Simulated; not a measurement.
# Charge state +2 of V_O (site 1) in NbPO5 (P4/nmm)

One charge state (+2) of a vacancy in NbPO5 (P4/nmm), run in a cell of 56 host atoms with 1 O taken out.

Main program and level: unnamed code; plane-wave PAW DFT, PBEsol; relaxation and single points of a defect supercell at fixed charge in a uniform background.

## 1. Starting point

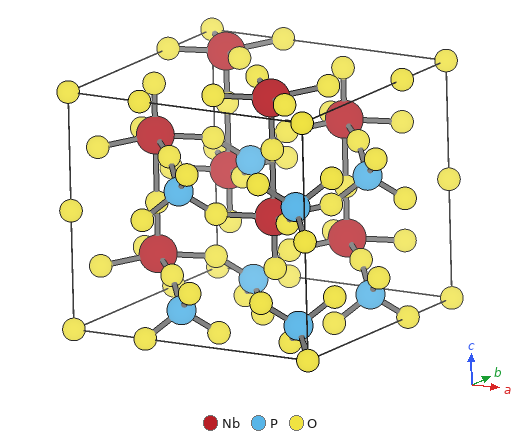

The cell as given, slightly off an axis (niobium red, phosphorus blue, oxygen yellow). Bonds to atoms that aren't drawn are left out. Some periodic images of atoms are drawn too.

The cell holds 55 atoms: 8 Nb, 8 P and 39 O. Cell: a = 9.119 Å, b = 9.119 Å, c = 8.146 Å, α = 90.0°, β = 90.0°, γ = 90.0°. It derives from NbPO5 (space group P4/nmm). Nearest the centre at fractional (0.598, 0.402, 0.642): P34 at 1.54 Å, Nb30 at 1.98 Å, O37 at 2.50 Å, O40 at 2.50 Å, O54 at 2.52 Å, O53 at 2.78 Å, O51 at 2.78 Å, O16 at 2.82 Å. The cell carries charge +2.

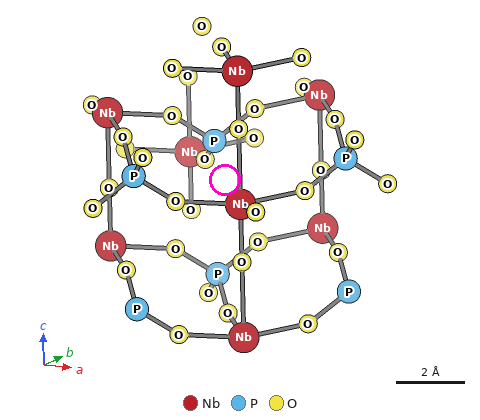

The atoms within 5 Å of the centre. A ring marks the centre wherever it is empty. Bonds to atoms that aren't drawn are left out.

As a file:

```xyz
55
Lattice="6.4483 6.4483 0.0000 -6.4483 6.4483 0.0000 0.0000 0.0000 8.1461" Properties=species:S:1:pos:R:3 pbc="T T T"
Nb   -3.2242    6.4483    0.9018
Nb    3.2242    6.4483    0.9018
Nb    0.0000    3.2242    3.1712
Nb    0.0000    9.6725    3.1712
P     0.0000    0.0000    2.0365
P     0.0000    6.4483    2.0365
P    -3.2242    3.2242    2.0365
P     3.2242    3.2242    2.0365
O     0.0000    5.1904    2.9175
O     0.0000   11.6387    2.9175
O     0.0000    1.2580    2.9175
O     0.0000    7.7063    2.9175
O     0.0000    3.2242    0.8671
O     0.0000    9.6725    0.8671
O    -3.2242    6.4483    3.2059
O     3.2242    6.4483    3.2059
O    -1.9662    3.2242    2.9175
O    -1.9662    9.6725    2.9175
O     1.9662    3.2242    2.9175
O     1.9662    9.6725    2.9175
O    -5.1904    6.4483    1.1555
O     1.2580    6.4483    1.1555
O    -3.2242    8.4145    1.1555
O     3.2242    8.4145    1.1555
O    -3.2242    4.4821    1.1555
O     3.2242    4.4821    1.1555
O    -1.2580    6.4483    1.1555
O     5.1904    6.4483    1.1555
Nb   -3.2242    6.4483    4.9749
Nb    3.2242    6.4483    4.9749
Nb    0.0000    3.2242    7.2442
Nb    0.0000    9.6725    7.2442
P     0.0000    0.0000    6.1096
P     0.0000    6.4483    6.1096
P    -3.2242    3.2242    6.1096
P     3.2242    3.2242    6.1096
O     0.0000    5.1904    6.9906
O     0.0000   11.6387    6.9906
O     0.0000    1.2580    6.9906
O     0.0000    7.7063    6.9906
O     0.0000    3.2242    4.9402
O     0.0000    9.6725    4.9402
O    -3.2242    6.4483    7.2789
O     3.2242    6.4483    7.2789
O    -1.9662    3.2242    6.9906
O    -1.9662    9.6725    6.9906
O     1.9662    3.2242    6.9906
O     1.9662    9.6725    6.9906
O    -5.1904    6.4483    5.2285
O    -3.2242    8.4145    5.2285
O     3.2242    8.4145    5.2285
O    -3.2242    4.4821    5.2285
O     3.2242    4.4821    5.2285
O    -1.2580    6.4483    5.2285
O     5.1904    6.4483    5.2285
```

Known beforehand: the electronic dielectric constant, (4.22, 4.22, 4.06), and the static one, (14.19, 14.19, 7.81), computed on the host (DFPT, PBEsol).

The cell's shortest repeat is 8.1 Å.

## 2. Relaxing the atoms, PBEsol

Each atom starts 0.05 Å or so off its site in a random direction: a symmetric start keeps its symmetry, and would miss off-centre moves and Jahn–Teller distortions. Forces are taken at the zone centre alone. The cell holds 2 electrons fewer than the neutral one, with a uniform background that keeps it neutral on the whole.

File qp2.relax/input.yaml:

```yaml
crystal:
  lattice:
    - [6.44834413, 6.44834413, 0.0]
    - [-6.44834413, 6.44834413, 0.0]
    - [0.0, 0.0, 4.0730385]
  atoms:
    - { symbol: Nb, position: [0.25, 0.75, 0.22141406] }
    - { symbol: Nb, position: [0.75, 0.25, 0.22141406] }
    - { symbol: Nb, position: [0.25, 0.25, 0.77858594] }
    - { symbol: Nb, position: [0.75, 0.75, 0.77858594] }
    - { symbol: P, position: [0.0, 0.0, 0.5] }
    - { symbol: P, position: [0.5, 0.5, 0.5] }
    - { symbol: P, position: [0.0, 0.5, 0.5] }
    - { symbol: P, position: [0.5, 0.0, 0.5] }
    - { symbol: O, position: [0.40245817, 0.40245817, 0.7163047] }
    - { symbol: O, position: [0.90245817, 0.90245817, 0.7163047] }
    - { symbol: O, position: [0.09754183, 0.09754183, 0.7163047] }
    - { symbol: O, position: [0.59754183, 0.59754183, 0.7163047] }
    - { symbol: O, position: [0.25, 0.25, 0.21289873] }
    - { symbol: O, position: [0.75, 0.75, 0.21289873] }
    - { symbol: O, position: [0.25, 0.75, 0.78710127] }
    - { symbol: O, position: [0.75, 0.25, 0.78710127] }
    - { symbol: O, position: [0.09754183, 0.40245817, 0.7163047] }
    - { symbol: O, position: [0.59754183, 0.90245817, 0.7163047] }
    - { symbol: O, position: [0.40245817, 0.09754183, 0.7163047] }
    - { symbol: O, position: [0.90245817, 0.59754183, 0.7163047] }
    - { symbol: O, position: [0.09754183, 0.90245817, 0.2836953] }
    - { symbol: O, position: [0.59754183, 0.40245817, 0.2836953] }
    - { symbol: O, position: [0.40245817, 0.90245817, 0.2836953] }
    - { symbol: O, position: [0.90245817, 0.40245817, 0.2836953] }
    - { symbol: O, position: [0.09754183, 0.59754183, 0.2836953] }
    - { symbol: O, position: [0.59754183, 0.09754183, 0.2836953] }
    - { symbol: O, position: [0.40245817, 0.59754183, 0.2836953] }
    - { symbol: O, position: [0.90245817, 0.09754183, 0.2836953] }
  supercell: [1, 1, 2]
  defects: [{ vacancy: 49 }]
total_charge: 2
basis:
  ecutwfc: 420
  xc_grid: 2
hamiltonian:
  xc: pbesol
kpoints:
  mp_grid: { grid: [1, 1, 1] }
scf:
  occupations: { method: fixed }
  max_iter: 80
output:
  forces: true
  charged_corrections: { epsilon: [4.22, 4.22, 4.06], static_epsilon: [14.19, 14.19, 7.81] }
relax:
  f_tol: 0.02
  max_steps: 80
  random_displacement: { amplitude: 0.05, seed: 8122 }
checkpoint:
  write: "../qp2.relax.run"
  compress: false
  write_wavefunctions: true
  write_every: 100000
```

The run is started by

```sh
$ dft run input.yaml --threads 4 --pin off --max-ram 6594MiB --backend cpu --events-out ev --progress --plain --runs-dir out
```

Numbers of over 12 decimals in the logs are rounded to 6 here.

What it wrote:

```text
[... repeated set-up lines and file paths are left out, and long positions are rounded to six places ...]
Engine: dft, aarch64-unknown-linux-gnu
Pseudopotentials: kind: paw
Pseudopotential: Nb, paw, valence charge 13, recommended cutoff 420 eV (normal), Nb.paw
Pseudopotential: P, paw, valence charge 5, recommended cutoff 420 eV (normal), P.paw
Pseudopotential: O, paw, valence charge 6, recommended cutoff 420 eV (normal), O.paw
Functional definition: PBEsol
  exchange = pbesol_x
  correlation = pbesol_c
Crystal: 55 atoms, lattice volume = 677.446 Å³
Basis set: ecut = 420 eV, 13311 PW (Γ), exchange–correlation on 128×128×120 points (8 copies of the dense FFT grid, shifted against one another)
Bands: 243, of which v1, the nominal top of the filled ones, is band 188 counted from 1 (187 counted from 0)
Symmetry: 1 space group operations
k-points: 1
Non-local potential: Nb, projectors of the file, l = 0: 3, l = 1: 2, l = 2: 2, l = 3: 1
Non-local potential: P, projectors of the file, l = 0: 2, l = 1: 2, l = 2: 2
Non-local potential: O, projectors of the file, l = 0: 2, l = 1: 2, l = 2: 1
PAW form: soft (Blöchl's): semilocal exchange-correlation on the pseudo side does not see the compensation charge
PAW frozen core: Nb, regenerated for the run's functional, and the local potential with it (the file was generated under x = pbe(κ = 0.804, μ = 0.219515), c = pbe(β = 0.066725))
PAW frozen core: P, regenerated for the run's functional, and the local potential with it (the file was generated under x = pbe(κ = 0.804, μ = 0.219515), c = pbe(β = 0.066725))
PAW frozen core: O, regenerated for the run's functional, and the local potential with it (the file was generated under x = pbe(κ = 0.804, μ = 0.219515), c = pbe(β = 0.066725))
PAW one-centre angular grid: Nb, 590 points (default); XC on 64 Gauss nodes
PAW one-centre angular grid: P, 110 points (default); XC on 64 Gauss nodes
PAW one-centre angular grid: O, 110 points (default); XC on 64 Gauss nodes
Initial density: superposition of atomic densities (neutral atoms scaled as one to the charged cell's electrons: chi_scale 0, normalization atom), corrected by the library's trained network
Initial wavefunctions: pseudopotential atomic-orbital guess
Functional: x = pbesol(κ = 0.804, μ = 0.123457), c = pbesol(β = 0.046)
SCF iter   1: F=—  HF=-63804.000568 eV  |F-HF|=—  |Δ(HF+E_count)|=         —  Δρ=1.88e-2  dr2=7.26e0  ethr=1.77e-3  ⟨swp⟩=5.0  Hψ=836  notcnv=0  defer=47
preconditioner: auto → Resta (q_TF=auto, 2.473 Å⁻¹)  ε∞=4.6  [insulator: Δε(μ)=1.409 eV  Ē_g=13.201 eV  n_scr=162 (ndim 8)  ℏωp=25.2 eV  f_vac=0.076  ε∞_Penn≈4.6]
SCF iter   2: F=—  HF=-63802.349206 eV  |F-HF|=—  |Δ(HF+E_count)|=    1.65e0  Δρ=8.80e-3  dr2=1.21e0  ethr=1.77e-3  ⟨swp⟩=3.0  Hψ=371  notcnv=0  defer=53
SCF iter   3: F=—  HF=-63802.810344 eV  |F-HF|=—  |Δ(HF+E_count)|=   4.61e-1  Δρ=2.87e-2  dr2=1.11e1  ethr=3.23e-4  ⟨swp⟩=3.0  Hψ=381  notcnv=0  defer=53  recentre
SCF iter   4: F=—  HF=-63802.217408 eV  |F-HF|=—  |Δ(HF+E_count)|=   5.93e-1  Δρ=7.26e-3  dr2=6.09e-1  ethr=3.23e-4  ⟨swp⟩=3.0  Hψ=380  notcnv=0  defer=53
SCF iter   5: F=—  HF=-63802.162950 eV  |F-HF|=—  |Δ(HF+E_count)|=   5.45e-2  Δρ=3.32e-3  dr2=8.16e-2  ethr=1.62e-4  ⟨swp⟩=2.0  Hψ=319  notcnv=0  defer=53
SCF iter   6: F=—  HF=-63802.212302 eV  |F-HF|=—  |Δ(HF+E_count)|=   4.94e-2  Δρ=7.53e-3  dr2=8.74e-1  ethr=2.17e-5  ⟨swp⟩=3.0  Hψ=353  notcnv=0  defer=53  recentre
SCF iter   7: F=—  HF=-63802.151338 eV  |F-HF|=—  |Δ(HF+E_count)|=   6.10e-2  Δρ=1.81e-3  dr2=5.69e-2  ethr=2.17e-5  ⟨swp⟩=3.0  Hψ=358  notcnv=0  defer=53
SCF iter   8: F=—  HF=-63802.171827 eV  |F-HF|=—  |Δ(HF+E_count)|=   2.05e-2  Δρ=1.56e-2  dr2=3.78e0  ethr=1.51e-5  ⟨swp⟩=2.0  Hψ=253  notcnv=0  defer=53  recentre
SCF iter   9: F=—  HF=-63802.151217 eV  |F-HF|=—  |Δ(HF+E_count)|=   2.06e-2  Δρ=1.10e-3  dr2=9.60e-3  ethr=1.51e-5  ⟨swp⟩=2.0  Hψ=194  notcnv=0  defer=53
SCF iter  10: F=—  HF=-63802.153191 eV  |F-HF|=—  |Δ(HF+E_count)|=   1.97e-3  Δρ=1.91e-3  dr2=5.81e-2  ethr=2.55e-6  ⟨swp⟩=2.0  Hψ=248  notcnv=0  defer=53
SCF iter  11: F=—  HF=-63802.152218 eV  |F-HF|=—  |Δ(HF+E_count)|=   9.73e-4  Δρ=8.70e-4  dr2=1.15e-2  ethr=2.55e-6  ⟨swp⟩=2.0  Hψ=194  notcnv=0  defer=53
SCF iter  12: F=—  HF=-63802.152225 eV  |F-HF|=—  |Δ(HF+E_count)|=   6.31e-6  Δρ=1.04e-3  dr2=1.61e-2  ethr=2.55e-6  ⟨swp⟩=2.0  Hψ=194  notcnv=0  defer=53
SCF iter  13: F=—  HF=-63802.152058 eV  |F-HF|=—  |Δ(HF+E_count)|=   1.67e-4  Δρ=8.61e-4  dr2=1.14e-2  ethr=2.55e-6  ⟨swp⟩=2.0  Hψ=204  notcnv=0  defer=53
SCF iter  14: F=—  HF=-63802.151858 eV  |F-HF|=—  |Δ(HF+E_count)|=   2.00e-4  Δρ=7.20e-4  dr2=7.62e-3  ethr=2.55e-6  ⟨swp⟩=2.0  Hψ=219  notcnv=0  defer=53
SCF iter  15: F=—  HF=-63802.151767 eV  |F-HF|=—  |Δ(HF+E_count)|=   9.10e-5  Δρ=5.43e-4  dr2=4.34e-3  ethr=2.03e-6  ⟨swp⟩=2.0  Hψ=194  notcnv=0  defer=53
SCF iter  16: F=—  HF=-63802.151556 eV  |F-HF|=—  |Δ(HF+E_count)|=   2.11e-4  Δρ=2.19e-4  dr2=3.85e-4  ethr=1.16e-6  ⟨swp⟩=2.0  Hψ=194  notcnv=0  defer=53
SCF iter  17: F=—  HF=-63802.151537 eV  |F-HF|=—  |Δ(HF+E_count)|=   1.90e-5  Δρ=1.44e-4  dr2=3.09e-4  ethr=1.02e-7  ⟨swp⟩=2.0  Hψ=280  notcnv=0  defer=53
SCF iter  18: F=—  HF=-63802.151530 eV  |F-HF|=—  |Δ(HF+E_count)|=   6.82e-6  Δρ=4.17e-5  dr2=1.20e-5  ethr=8.22e-8  ⟨swp⟩=2.0  Hψ=194  notcnv=0  defer=53
SCF iter  19: F=-63802.151522 eV  HF=-63802.151529 eV  |F-HF|=6.79e-6  |Δ(HF+E_count)|=   1.23e-6  Δρ=2.81e-5  dr2=8.42e-6  ethr=2.66e-9  ⟨swp⟩=5.0  Hψ=676  notcnv=0
SCF 1 converged in 19 iterations: F = -63802.151522 eV  dr2 = 8.42e-6
  greatest PAW one-centre occupation: 0.998 electrons in one spin orbital (limit 2), on the Nb atom at site 0 (counted from 0), in its partial waves of l = 0
relax step   1: F+E_penalty+E_count = -63802.15152221 eV  Δ(F+E_penalty+E_count) = +0.000e0 eV  max|allowed force component| = 4.307e0 eV/Å  Δτ_max = 0.0000 Å  (19 SCF iters, dr2 threshold 1.00e-5 eV, accepted)
[... the SCF cycles and remarks between the steps are left out from here to the last step ...]
relax step   2: F+E_penalty+E_count = -63804.51916305 eV  Δ(F+E_penalty+E_count) = -2.368e0 eV  max|allowed force component| = 3.613e0 eV/Å  Δτ_max = 0.1979 Å  (9 SCF iters, dr2 threshold 1.00e-4 eV, accepted)
relax step   3: F+E_penalty+E_count = -63805.59449539 eV  Δ(F+E_penalty+E_count) = -1.075e0 eV  max|allowed force component| = 3.812e0 eV/Å  Δτ_max = 0.1934 Å  (8 SCF iters, dr2 threshold 1.00e-4 eV, accepted)
relax step   4: F+E_penalty+E_count = -63806.29847811 eV  Δ(F+E_penalty+E_count) = -7.040e-1 eV  max|allowed force component| = 2.182e0 eV/Å  Δτ_max = 0.2000 Å  (7 SCF iters, dr2 threshold 1.00e-4 eV, accepted)
[...]
relax step   9: F+E_penalty+E_count = -63808.55617503 eV  Δ(F+E_penalty+E_count) = -4.770e-1 eV  max|allowed force component| = 1.282e0 eV/Å  Δτ_max = 0.1469 Å  (7 SCF iters, dr2 threshold 1.00e-4 eV, accepted)
relax step  10: F+E_penalty+E_count = -63808.54424467 eV  Δ(F+E_penalty+E_count) = +1.193e-2 eV  max|allowed force component| = 2.051e0 eV/Å  Δτ_max = 0.2000 Å  (8 SCF iters, dr2 threshold 1.00e-4 eV, rejected (line search))
relax step  11: F+E_penalty+E_count = -63808.79816365 eV  Δ(F+E_penalty+E_count) = -2.420e-1 eV  max|allowed force component| = 6.188e-1 eV/Å  Δτ_max = 0.0987 Å  (11 SCF iters, accepted)
relax step  12: F+E_penalty+E_count = -63808.84076792 eV  Δ(F+E_penalty+E_count) = -4.260e-2 eV  max|allowed force component| = 1.667e-1 eV/Å  Δτ_max = 0.1000 Å  (6 SCF iters, dr2 threshold 8.91e-5 eV, accepted)
relax step  13: F+E_penalty+E_count = -63808.86062406 eV  Δ(F+E_penalty+E_count) = -1.986e-2 eV  max|allowed force component| = 2.139e-1 eV/Å  Δτ_max = 0.0704 Å  (8 SCF iters, dr2 threshold 2.02e-6 eV, accepted)
relax step  14: F+E_penalty+E_count = -63808.87166237 eV  Δ(F+E_penalty+E_count) = -1.104e-2 eV  max|allowed force component| = 2.975e-1 eV/Å  Δτ_max = 0.1011 Å  (8 SCF iters, dr2 threshold 3.32e-6 eV, accepted)
relax step  15: F+E_penalty+E_count = -63808.88644811 eV  Δ(F+E_penalty+E_count) = -1.479e-2 eV  max|allowed force component| = 5.289e-2 eV/Å  Δτ_max = 0.0452 Å  (5 SCF iters, dr2 threshold 8.85e-5 eV, accepted)
relax step  16: F+E_penalty+E_count = -63808.88647108 eV  Δ(F+E_penalty+E_count) = -2.296e-5 eV  max|allowed force component| = 5.160e-2 eV/Å  Δτ_max = 0.0000 Å  (6 SCF iters, accepted)
relax step  17: F+E_penalty+E_count = -63808.88898866 eV  Δ(F+E_penalty+E_count) = -2.518e-3 eV  max|allowed force component| = 7.452e-2 eV/Å  Δτ_max = 0.0254 Å  (9 SCF iters, accepted)
relax step  18: F+E_penalty+E_count = -63808.88965821 eV  Δ(F+E_penalty+E_count) = -6.696e-4 eV  max|allowed force component| = 3.279e-2 eV/Å  Δτ_max = 0.0192 Å  (6 SCF iters, dr2 threshold 5.29e-6 eV, accepted)
relax step  19: F+E_penalty+E_count = -63808.88986105 eV  Δ(F+E_penalty+E_count) = -2.028e-4 eV  max|allowed force component| = 2.685e-2 eV/Å  Δτ_max = 0.0066 Å  (8 SCF iters, accepted)
SCF iter   1: F=—  HF=-63808.888203 eV  |F-HF|=—  |Δ(HF+E_count)|=         —  Δρ=2.78e-4  dr2=2.82e-4  ethr=6.57e-7  ⟨swp⟩=4.0  Hψ=487  notcnv=0  defer=53
SCF iter   2: F=—  HF=-63808.888143 eV  |F-HF|=—  |Δ(HF+E_count)|=   5.99e-5  Δρ=1.49e-4  dr2=8.12e-5  ethr=7.49e-8  ⟨swp⟩=2.0  Hψ=371  notcnv=0  defer=53
SCF iter   3: F=—  HF=-63808.889988 eV  |F-HF|=—  |Δ(HF+E_count)|=   1.84e-3  Δρ=8.11e-5  dr2=3.45e-5  ethr=2.16e-8  ⟨swp⟩=3.0  Hψ=329  notcnv=0  defer=53
SCF iter   4: F=—  HF=-63808.889982 eV  |F-HF|=—  |Δ(HF+E_count)|=   5.28e-6  Δρ=1.91e-5  dr2=2.56e-6  ethr=9.18e-9  ⟨swp⟩=3.0  Hψ=338  notcnv=0  defer=53
SCF iter   5: F=—  HF=-63808.889982 eV  |F-HF|=—  |Δ(HF+E_count)|=   1.67e-7  Δρ=9.98e-6  dr2=6.48e-7  ethr=6.82e-10  ⟨swp⟩=3.0  Hψ=348  notcnv=0  defer=53
SCF iter   6: F=—  HF=-63808.889982 eV  |F-HF|=—  |Δ(HF+E_count)|=  7.28e-11  Δρ=3.88e-6  dr2=1.10e-7  ethr=1.72e-10  ⟨swp⟩=2.0  Hψ=320  notcnv=0  defer=53
SCF iter   7: F=-63808.889982 eV  HF=-63808.889982 eV  |F-HF|=3.47e-9  |Δ(HF+E_count)|=   1.34e-8  Δρ=1.71e-6  dr2=2.30e-8  ethr=2.66e-11  ⟨swp⟩=5.0  Hψ=746  notcnv=0
SCF 20 converged in 7 iterations: F = -63808.889982 eV  dr2 = 2.30e-8
relax step  20: F+E_penalty+E_count = -63808.88998231 eV  Δ(F+E_penalty+E_count) = -1.213e-4 eV  max|allowed force component| = 9.485e-3 eV/Å  Δτ_max = 0.0024 Å  (7 SCF iters, accepted)
NSCF: frozen V_eff on 1 k-points
the band table was solved once a step of the walk had ended and its energy, with any forces and stress, was formed, with the checks that follow a solve (1137 applications of the Hamiltonian). They found nothing against the state; [...]
SCF converged after 7 iterations
Free energy (F): -63808.889982 eV
Harris-Foulkes:  -63808.889982 eV  (|F-HF|=3.47e-9)
Internal energy: -63808.889982 eV  (E = F + TS)
E sigma→0 (E₀):  -63808.889982 eV
Fermi energy:    5.523779 eV
--- Per-component energies (eV) ---
  E_band       = -2484.698448
  E_kinetic    = 10603.168705
  E_local      = -26105.779399  (includes V_loc(G=0)·N_el)
  E_nonlocal   = 3057.303749
  E_hartree    = 9045.513139
  E_xc         = -4707.873906
  E_vxc        = -5807.128098  (∫ρ·V_xc dr)
  E_paw        = -34516.058047  (= ΣΔE_a)
  E_vpaw       = -2323.386453  (= ΣTr[D̂ρ^β])
  E_aug_tail   = 0.096834  (compensation charges beyond the density's cutoff)
  E_ewald      = -21188.515726
  E_core_change = 3.254668  (= ΣΔE_core)
  E_smearing   = -0.000000  (= −TS)
  E_closure    = -0.000000  (closes the sum)
  E_deformation_potential = 28.252615  (in the stress; not in F)
  Σ components = -63808.889982   (vs F -63808.889982, Δ=0.00e0)
--- Forces (eV/Å), atoms counted from 1 ---
  atom   1  Nb    -0.00347599     0.00058079     0.00302749
  atom   2  Nb     0.00143139     0.00041101     0.00767400
  [... 9 atoms left out ...]
  atom  12  O     -0.00001759     0.00063997     0.00015871
  [... 3 atoms left out ...]
  atom  16  O      0.00369379     0.00002612     0.00196755
  [... 13 atoms left out ...]
  atom  30  Nb    -0.00667682    -0.00049526    -0.00602892
  [... 3 atoms left out ...]
  atom  34  P      0.00473061    -0.00023741    -0.00105789
  [... 2 atoms left out ...]
  atom  37  O     -0.00155508     0.00164166    -0.00088740
  [... 2 atoms left out ...]
  atom  40  O     -0.00151343    -0.00171263    -0.00049919
  [... 3 atoms left out ...]
  atom  44  O      0.00158039     0.00010828     0.00189146
  [... 6 atoms left out ...]
  atom  51  O      0.00038593     0.00298111     0.00110540
  [... 1 atom left out ...]
  atom  53  O     -0.00020467    -0.00298707     0.00134920
  atom  54  O      0.00254181    -0.00012497    -0.00063702
  [... 1 atom left out ...]
  max |Σ_I F_I| component: 2.51e-5 eV/Å
--- Charged-cell corrections in eV (Makov–Payne, q = +2.000 e, ε = [14.190, 14.190, 7.810]) ---
  F (periodic)     = -63808.889982  (uncorrected; the corrections below are reported, never added to it)
  E_corr1          = +0.790492  (monopole, q²α_M/2ε̄L, of the cell on which ε is isotropic)
  F Makov-Payne    = -63808.099490  (F + E_corr1; no measured alignment; for a localised charge, not one spread in a band: unchecked)
  no potential alignment in this run, which stands beside a crystal: run the host's input off dft write-host-input, and read the two finished runs by dft place-levels (neither reads a slab, a wire or a sheet, whose cell leaves a vacuum)
--- Band table (eV) ---
  k-point 0: bands = ["-49.8997", "-49.5914", "-49.2976", "-49.1596", [... 235 left out ...] "15.4041", "15.5524", "15.5783", "15.6154"]
--- Relaxed structure (20 steps of the walk, 19 accepted, 0 SCFs on fresh bases) ---
  F+E_penalty+E_count = -63808.88998231 eV   max|allowed force component| = 9.485e-3 eV/Å
  atoms:
    - { symbol: Nb, position: [0.255970, 0.744158, 0.126423] }
    - { symbol: Nb, position: [0.751577, 0.248549, 0.100265] }
    [... 9 atoms left out ...]
    - { symbol: O, position: [0.611090, 0.584835, 0.374276] }
    [... 3 atoms left out ...]
    - { symbol: O, position: [0.731736, 0.268381, 0.409851] }
    [... 13 atoms left out ...]
    - { symbol: Nb, position: [0.768741, 0.231434, 0.616115] }
    [... 3 atoms left out ...]
    - { symbol: P, position: [0.425509, 0.574748, 0.815136] }
    [... 2 atoms left out ...]
    - { symbol: O, position: [0.392327, 0.416106, 0.858141] }
    [... 2 atoms left out ...]
    - { symbol: O, position: [0.584171, 0.607649, 0.858341] }
    [... 3 atoms left out ...]
    - { symbol: O, position: [0.734426, 0.265696, 0.882188] }
    [... 6 atoms left out ...]
    - { symbol: O, position: [0.895791, 0.405338, 0.642320] }
    [... 1 atom left out ...]
    - { symbol: O, position: [0.595039, 0.104117, 0.642328] }
    - { symbol: O, position: [0.396867, 0.603623, 0.630328] }
    [... 1 atom left out ...]
```

Run time: 62 s. Hardware: 4 threads of Arm Neoverse V2, shared host; peak memory 0.85 GiB; 3.8 min of CPU time.

(Part 1 of 2 ends here.)

[Logs are printed without paths, hosts, clocks, repeated set-up lines and the standing remarks that a program may print on its own settings, such as how far it seeks lower states.]

[Hosts, paths, dates, database ids (printed as entryN), source tags and the programs' standing remarks are cut or masked in the printed files.]

[A defect's name tells the site on which it was built; relaxed atoms can leave that site.]

[For some hosts the program warned that the k-mesh of the response run may be too coarse for force constants and the static dielectric constant; such warnings are not shown here.]
